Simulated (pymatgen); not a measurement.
# Fe₂O₃: X-ray powder diffraction

Fe₂O₃ is cubic, space group Ia3̄ (No. 206). The X-ray powder pattern was calculated from the crystal structure from 2° to 20° for Mo Kα₁ radiation (0.7093 Å) (kinematic theory, neutral, spherical atoms, B factors of 0.6 to 0.9 Å²). Lines under 1 % of the strongest are left out.

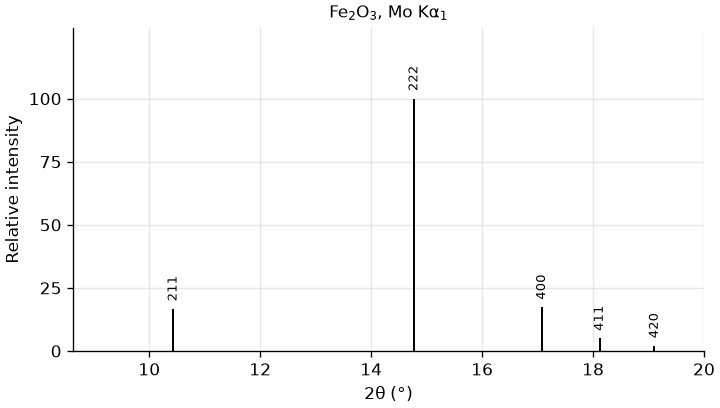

## Questions

1. Which spacing of lattice planes gives the strongest line?
2. Where would the line at 17.07° stand with Co Kα radiation (1.79026 Å)?
3. The line at 17.07° is (400). How long is the edge of the cubic cell?

## Answers

1. d = λ / (2 sin θ) = 0.7093 / (2 × sin 7.385°) = 2.759 Å; the planes are (222).
2. The spacing stays at 2.389 Å, so sin θ = 1.79026 / (2 × 2.389) = 0.3747 and 2θ = 44.0°.
3. a = d√16 = 2.389 × 4.000 = 9.56 Å.

Run time: 1.3 s on 1 thread of Arm Neoverse V2, shared host (pymatgen, X-ray powder pattern, Fe2O3).
